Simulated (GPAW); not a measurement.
# Na(100) seen layer by layer

A slab of Na (space group Im3̄m) with (100) faces, 8 atomic planes thick (a = 4.282 Å in the plane). Left: states weighed by their share in the top layers of the slab and the vacuum above. Right: by their share in a slice in the middle. Taken from a PBEsol calculation by GPAW (a plane-wave cutoff of 420 eV and 10 × 10 × 1 k-points). Zero is the Fermi level.

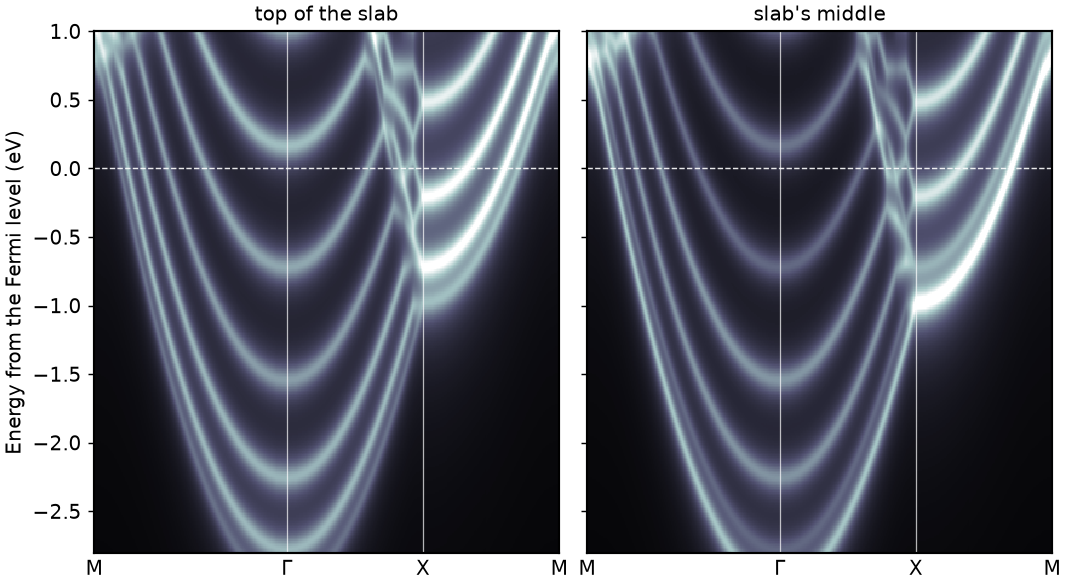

Some levels at the labelled points lean to the surface, such as the one at 0.16 eV at Γ with 67 % in the outer regions and 28 % in the middle one.

| point | energy (eV) | weight in the two outer regions (%) | weight in the middle region (%) |
| --- | --- | --- | --- |
| Γ | 0.16 | 67 | 28 |

In a film of 8 planes a surface state's tails reach the middle, and a standing wave with a node there has little weight in it, so the two are hard to tell apart. For comparison, half of all levels shown have more than 59 % of their weight in the outer regions and more than 37 % in the middle one.

For this picture levels are drawn 180 meV wide (full width at half height), and joined by number between the computed points, so a crossing can look like a narrow gap; bright means much weight. Each panel has its own colour scale. Spin–orbit coupling is left out.

Cost of the run (GPAW, SCF and bands, PBEsol, Na, 8 atoms, k-mesh 10×10×1, cutoff 420 eV): 2.9 min of wall time on 4 MPI ranks of Intel Xeon Platinum 8259CL at 2.50GHz (Skylake/Cascade Lake), shared host.
